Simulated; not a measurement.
# Si with one N guest: a line through a two-coordinate scan, part 2 of 2

Aim: follow the energy of Si with one N guest (9 atoms in the cell) along one coordinate, place of N9 along a1, with the other held at place of N9 along a2 = 0.833.

DFT PBE, scalar-relativistic, plane waves, PAW. Earlier steps stand in the parts before.

### 10 The run at (8/12, 10/12) of the map's two axes

Input file input.yaml:

```yaml
crystal:
  lattice:
    - [4.7218258405, 2.7261474201, 1.8874557466]
    - [-4.7218258405, 2.7261474201, 1.8874557466]
    - [0.0, -5.4522948402, 1.8874557466]
  atoms:
    - { symbol: Si, position: [0.0198044603, 0.7179030939, 0.5216794332] }
    - { symbol: Si, position: [0.9801955397, 0.2820969061, 0.4783205668] }
    - { symbol: Si, position: [0.7140043589, 0.7140043589, 0.7140043589] }
    - { symbol: Si, position: [0.2820969061, 0.4783205668, 0.9801955397] }
    - { symbol: Si, position: [0.4783205668, 0.9801955397, 0.2820969061] }
    - { symbol: Si, position: [0.7179030939, 0.5216794332, 0.0198044603] }
    - { symbol: Si, position: [0.2859956411, 0.2859956411, 0.2859956411] }
    - { symbol: Si, position: [0.5216794332, 0.0198044603, 0.7179030939] }
    - { symbol: "N", position: [-0.1154302395, -0.1449872335, -1.4801955397] }
basis:
  ecutwfc: 420
kpoints:
  mp_grid: { grid: [6, 6, 6] }
hamiltonian:
  xc: pbe
  pseudopotentials: { kind: paw, paw: { folder: soft_1 } }
scf:
  occupations: { method: gaussian, width: 0.15 }
output:
  forces: true
  stress: true
  eigenvalues: true
```

Launch:

```sh
> dft run input.yaml --threads 4 --pin off --max-ram 8192MiB --backend cpu --events-out ev --progress --plain --runs-dir out
```

Output, shortened:

```text
Warning: RAYON_NUM_THREADS=4 ignored (pool sized by the plan → 4); use --threads N
[...]
Pseudopotentials: kind: paw
Pseudopotential: Si, paw, valence charge 4, recommended cutoff 420 eV (normal), <dir>
Pseudopotential: N, paw, valence charge 5, recommended cutoff 420 eV (normal), <dir>
Functional definition: PBE
[...]
Crystal: 9 atoms, lattice volume = 145.776 Å³
Basis set: ecut = 420 eV, 2875 PW (Γ), exchange–correlation on 80×80×80 points (8 copies of the dense FFT grid, shifted against one another)
Bands: 28, of which v1, the nominal top of the filled ones, is band 19 counted from 1 (18 counted from 0)
Symmetry: 1 space group operations
Space group: P1 (ITA 1), of the structure as read, at distance tolerance 5.3e-5 Å
k-points: 112 of 216 (time reversal used)
[...]
SCF iter   1: F=—  HF=-5463.894675 eV  |F-HF|=—  |Δ(HF+E_count)|=         —  Δρ=7.91e-2  dr2=8.14e0  ethr=3.10e-3  ⟨swp⟩=7.5  Hψ=19500  notcnv=0
[...]
SCF converged after 8 iterations
Free energy (F): -5461.595451 eV
[...]
E sigma→0 (E₀):  -5461.574445 eV
Entropy (-TS):   -0.042011 eV (-4.668 meV/atom)
Fermi energy:    7.840932 eV
[...]
--- Forces (eV/Å), atoms counted from 1 ---
  atom   1  Si    36.03883796     1.64676125     1.13129211
  atom   2  Si     0.16208853    -0.86329256    -0.37944277
  atom   3  Si    -1.79775175     0.64996694    -0.15909118
  atom   4  Si    -0.42097136     0.27604568     0.13332365
  atom   5  Si    -0.13657671     0.05696722    -0.17193487
  atom   6  Si     0.84718312     0.58943279    -0.91374874
  atom   7  Si    -0.04201521    -0.06011461    -0.20266786
  atom   8  Si     0.21636499    -0.36776325     0.10829331
[...]
--- Stress (GPa, compression-positive) ---
       56.984931       3.765636       0.307748
        3.765632       0.118626      -1.683422
        0.307745      -1.683422       4.679456
  P = ⅓ Tr σ = 20.5943 GPa (205.943 kbar)
--- Band table (eV; the first three rows and the last of 112) ---
[... band rows left out ...]
[...]
```

It took 13 s on 4 threads of Arm Neoverse V1, shared host; peak memory 0.62 GiB.

### 11 The run at (11/12, 10/12) of the map's two axes

Edit input.yaml of step 10 so:

```diff
@@ -14,3 +14,3 @@
     - { symbol: Si, position: [0.5216794332, 0.0198044603, 0.7179030939] }
-    - { symbol: "N", position: [-0.1154302395, -0.1449872335, -1.4801955397] }
+    - { symbol: "N", position: [-0.1154302395, -0.3949872335, -1.7301955397] }
 basis:
@@ -28 +28,5 @@
   eigenvalues: true
+  write_density: true
+  write_potential: true
+  elf: true
+  volumetric_format: npy
```

Launch:

```sh
> dft run input.yaml --threads 4 --pin off --max-ram 8192MiB --backend cpu --events-out ev --progress --plain --runs-dir out
```

Output, shortened:

```text
[...]
SCF converged after 9 iterations
Free energy (F): -5451.191506 eV
[...]
E sigma→0 (E₀):  -5451.172755 eV
Entropy (-TS):   -0.037501 eV (-4.167 meV/atom)
Fermi energy:    7.490073 eV
[...]
--- Forces (eV/Å), atoms counted from 1 ---
  atom   1  Si     5.77692200   -36.02746749    48.89303405
  atom   2  Si     1.06914731    -1.14820483     0.24161668
  atom   3  Si    -0.20712207    -0.39521648     0.27392628
  atom   4  Si    -0.49506478    -0.02339773    -0.69421645
  atom   5  Si     0.14240743     0.07941591    -0.13619893
  atom   6  Si   -14.49756823    26.03341214   -36.60215190
  atom   7  Si    -0.14175556     0.10379961    -0.00146192
  atom   8  Si     0.26213888    -0.13661188     0.03510479
[...]
--- Stress (GPa, compression-positive) ---
       11.804810     -16.591772      22.425422
      -16.591760      51.216481     -66.552022
       22.425406     -66.552034      93.218325
  P = ⅓ Tr σ = 52.0799 GPa (520.799 kbar)
--- Band table (eV; the first three rows and the last of 112) ---
  k-point 0: bands = ["-10.7581", "-4.0209", "-2.3280", "-0.3071", "-0.2025", "0.1539", "0.6300", "0.7722", "1.1774", "2.1334", "2.5615", "3.2661", "3.6298", "3.9940", "5.1121", "5.6002", "6.1997", "6.8910", "8.1535", "9.6933", "10.4441", "10.6725", "11.3732", "12.2653", "12.3865", [...]
[...]
```

Wall time 18 s (4 threads of Arm Neoverse V1, shared host); peak memory 0.64 GiB.

### 12 Results

This closing draws on all 2 parts.

| place of N9 along a1 | step | energy (eV) | slope (eV per unit fraction) | pressure (GPa) | largest force on an atom (eV/Å) |
| --- | --- | --- | --- | --- | --- |
| 0.083 | 3 | 7.5 | −130 | 24.5 | 45.8 |
| 0.167 | 5 | 0.29 | −34 | 6.8 | 6.3 |
| 0.250 | 6 | 0.18 | 17 | 3.6 | 3.0 |
| 0.333 | – | 1.2 | 0 | 4.1 | 3.0 |
| 0.417 | 7 | 0.8 | 0 | 3.1 | 1.3 |
| 0.500 | 8 | 0.9 | −8 | 3.2 | 1.5 |
| 0.583 | 9 | 0.0 | −1 | 5.0 | 2.3 |
| 0.667 | 10 | 5.3 | 172 | 20.6 | 36.1 |
| 0.917 | 11 | 15.7 | −115 | 52.1 | 61.0 |

Energies count from the lowest point of the line. Rows without a step come from runs not printed here or follow by symmetry. Slopes come from the forces (and the stress, where the cell changes), not from differences of energies.

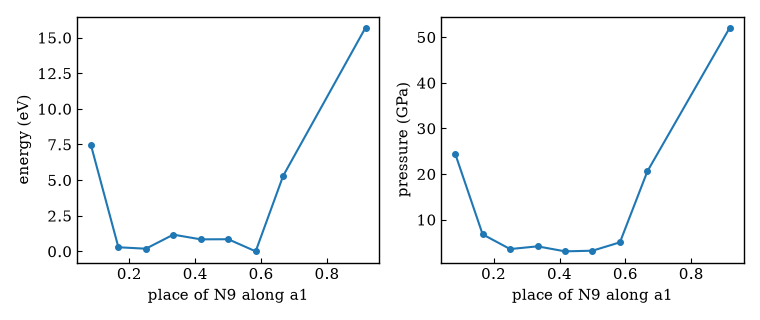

Energy and pressure along the line.

```csv
run,outcome
"step 4, run with ecutwfc left out (against step 3)",0.0 meV/atom
```

What this shows: Along the line the energy is lowest at 0.583. The line crosses 3 dips; the next, at 0.250, lies 0.18 eV higher. The highest point computed, at 0.917, lies 15.7 eV above the lowest. This is one cut through a surface in two coordinates; the map's lowest point lies off it. The host is rigid and the atom is kept to this plane, so wells and barriers of the map are not those of diffusion. The final runs have no spin polarisation, so no magnetic state was tried and one may lie lower. Where forces pass 15 eV/Å atoms stand far too close, the PAW spheres overlap strongly and those numbers are rough.
